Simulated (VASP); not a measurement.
# Electronic density of states of WP₂

WP₂, orthorhombic, space group Cmc2₁ (No. 36); a = 3.179 Å, b = 11.159 Å and c = 4.977 Å. Computed with r²SCAN in VASP (13 × 13 × 8 k-points). The cell was relaxed with r²SCAN. Zero is the Fermi level.

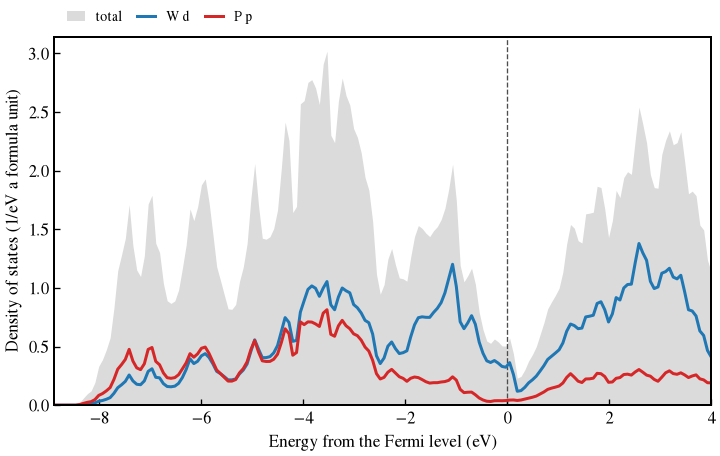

The density of states at the Fermi level is 0.51 per eV and formula unit; within 0.3 eV of it the states are mostly W d (about 65 %). Free of electron–phonon enhancement, the electronic heat capacity that goes with it has γ = 1.2 mJ/(mol K²). From about −8.4 eV up to zero the filled states follow one another without a break and hold 12 electrons a formula unit; taken together they are a mix of W d (35 %) and P p (25 %). The run's other 4 electrons a formula unit lie deeper. The curves by orbital and the shares of the total count only what lies inside spheres round the atoms; the rest lies between them. The run leaves out spin–orbit coupling, which for W splits and shifts bands noticeably. WP₂ is reported in other crystal structures too.

Measured cost: 11 min on 4 MPI ranks of AMD EPYC 7R13 (Zen 3), shared host (VASP, SCF and DOS, r2SCAN, P2W, 6 atoms, k-mesh 13×13×8, cutoff 400 eV).
